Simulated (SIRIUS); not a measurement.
System: W, space group Im-3m (No. 229).

Structure:
```
CELL_PARAMETERS angstrom
-1.58234 1.58234 1.58234
1.58234 -1.58234 1.58234
1.58234 1.58234 -1.58234
ATOMIC_POSITIONS crystal
W 0.00000 0.00000 0.00000
```

Calculation (SIRIUS 7.12.0): all-electron LAPW DFT, no spin polarisation; energies at scaled volumes of the given cell, shape and fractions fixed, counted from the fit's minimum, third-order Birch-Murnaghan fit. Level: PBEsol.

- k mesh: 12×12×12
- occupations: Fermi–Dirac
- smearing width: 0.05 eV
- potentials: all electron FP LAPW
- program settings: basis apw+lo standard, gk cutoff 3.69 1/bohr, pw cutoff 20 1/bohr

Predict the energy against volume. The volume takes the values 14.90, 15.21, 15.53, 15.85, 16.16, 16.48, 16.80 Å³/atom.

A third-order Birch–Murnaghan fit gives V0 = 15.69 Å³/atom, B0 = 315 GPa and B′ = 3.9. The energy is 43.31 meV/atom at volume 14.90 Å³/atom and 68.44 meV/atom at 16.80 Å³/atom; the lowest computed point is at volume 15.85 Å³/atom (1.38 meV/atom), in a single well.

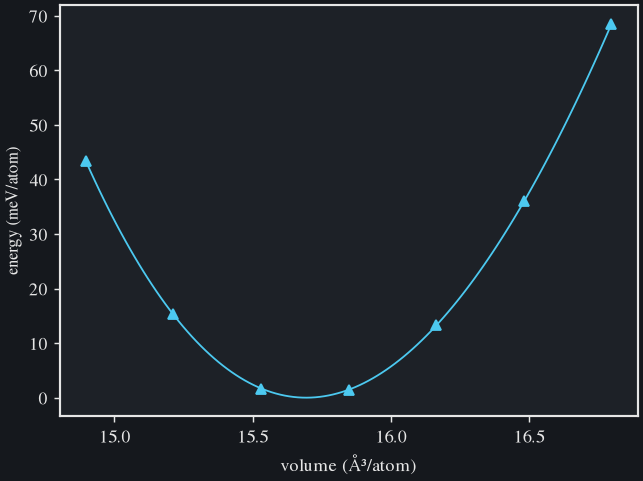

Time and hardware: the PBEsol equation of state behind this took 5 min of wall time on one thread of Arm Neoverse V1. The host was shared with other jobs.
